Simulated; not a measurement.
# AlP: Seebeck coefficient against doping

AlP (space group F4̄3m, No. 216); a = 5.451 Å. The bands were computed in Quantum ESPRESSO with PBEsol and spin–orbit coupling on 16 × 16 × 16 k-points. The Boltzmann equation is solved for rigid bands with a constant relaxation time τ.

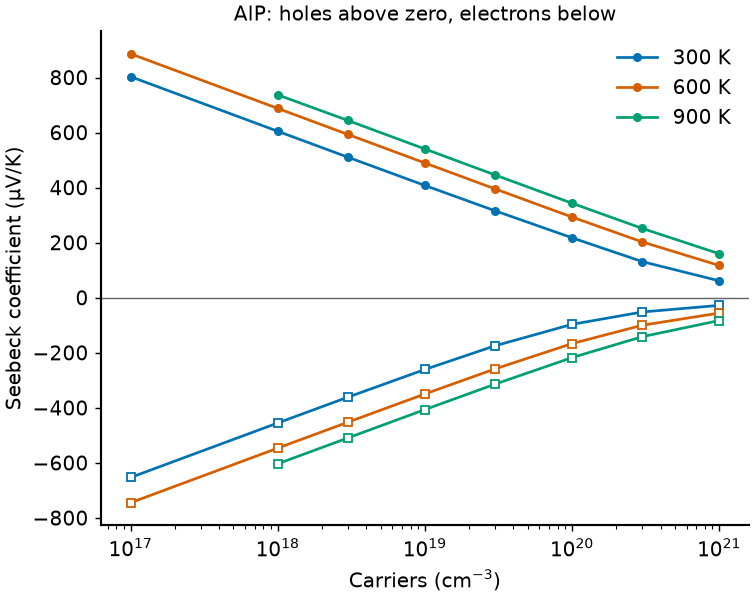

At 300 K and 10²⁰ carriers per cm³, S is 218 µV/K for holes and −97 µV/K for electrons. The larger value goes with the band edge that holds more states: the density-of-states masses at 300 K are 1.6 m_e for holes and 0.76 m_e for electrons, all valleys counted. Between 10¹⁸ and 10¹⁹ cm⁻³ |S| of holes falls by 197 µV/K, close to (k_B/e) ln 10 = 198 µV/K, the step per tenfold doping when carriers are few enough for Boltzmann statistics. From 10²⁰ to 10²¹ cm⁻³ |S| of holes falls by only 156 µV/K; at the heavier doping the Fermi level lies 0.17 eV inside the band. At every doping shown |S| is larger at 900 K than at 300 K. Points at which carriers of both signs conduct are left out, since they hang on the gap, which PBEsol underestimates as a rule.

Measured cost of this study's runs, whether or not they are used above (AlP, 2 atoms), on shared hosts:

| program | run | level | k-mesh | cutoff | dense mesh | hardware | runs | wall time |
| --- | --- | --- | --- | --- | --- | --- | --- | --- |
| Quantum ESPRESSO's pw.x | SCF | PBEsol | 6×6×6 | 44 Ry | – | 8 MPI ranks of Arm Neoverse V2 | 1 | 1.1 s |
| Quantum ESPRESSO's pw.x | SCF | PBEsol | 8×8×8 | 44 Ry | – | 8 MPI ranks of Arm Neoverse V2 | 5 | 1.3 to 1.7 s each |
| Quantum ESPRESSO's pw.x | states at fixed density | PBEsol | 20×20×20 | 44 Ry | 20×20×20 | 8 MPI ranks of Arm Neoverse V2 | 1 | 5.5 s |
| Quantum ESPRESSO's pw.x | bands at fixed density | PBEsol | – | 44 Ry | – | 8 MPI ranks of Arm Neoverse V2 | 7 | 0.87 to 2.9 s each |
| BoltzTraP2 | BoltzTraP2 interpolation and integration | PBEsol | – | – | 20×20×20 | 8 threads of Arm Neoverse V2 | 1 | 4.7 s |
| Quantum ESPRESSO's pw.x | relaxation of atoms | PBEsol | 8×8×8 | 44 Ry | – | 8 MPI ranks of Arm Neoverse V2 | 2 | 4 to 4.3 s each |
| Quantum ESPRESSO's ph.x | phonons by linear response | PBEsol | 8×8×8 | 44 Ry | – | 8 MPI ranks of Arm Neoverse V2 | 1 | 6.4 s |
| Quantum ESPRESSO's dynmat.x | zone-centre modes, IR and Raman | PBEsol | 8×8×8 | 44 Ry | – | 1 thread of Arm Neoverse V2 | 2 | 0.45 s each |
| Quantum ESPRESSO's pw.x | SCF | PBEsol, spin-orbit | 8×8×8 | 44 Ry | – | 8 MPI ranks of Arm Neoverse V2 | 1 | 3 s |
| Quantum ESPRESSO's pw.x | states at fixed density | PBEsol, spin-orbit | 16×16×16 | 44 Ry | 16×16×16 | 8 MPI ranks of Arm Neoverse V2 | 1 | 15 s |
| Quantum ESPRESSO's pw.x | bands at fixed density | PBEsol, spin-orbit | – | 44 Ry | – | 8 MPI ranks of Arm Neoverse V2 | 1 | 12 s |

Each time is that of one step. Some steps read the files of earlier runs, which need not all be listed here.

[This study's Quantum ESPRESSO runs used version 7.5.]
